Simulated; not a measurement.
# Magnons of NiPtF₆

NiPtF₆, trigonal, space group R3̄ (No. 148); a = 4.930 Å and c = 13.680 Å. Magnons computed with PBEsol with a Hubbard term (U − J = 7.8 eV on Ni, a chosen value on which the result depends), from exchange couplings between the atomic moments.

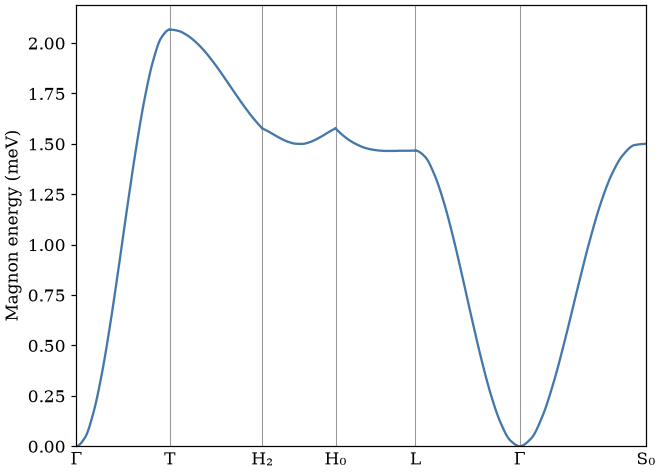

The order computed is ferromagnetic, with moments of 1.75 μB on Ni. Of the magnetic orders that were compared for this material it has the lowest energy; the real crystal may still order differently. The one branch reaches up to 2.1 meV, at T. From Γ towards T the lowest branch starts as the square of the wavevector, as it should in a ferromagnet; the stiffness in that direction is about 11 meV Å². The calculation knows no magnetic anisotropy, which would open a small gap at Γ.

Cost of the run (SCF, exchange couplings and bands, from a saved state, PBEsol+U, spin-polarised, NiPtF6, 8 atoms, k-mesh 8×8×8, cutoff 420 eV): 9.3 min of wall time on 4 threads of Arm Neoverse V1, shared host. The earlier runs whose files it reads are not counted.
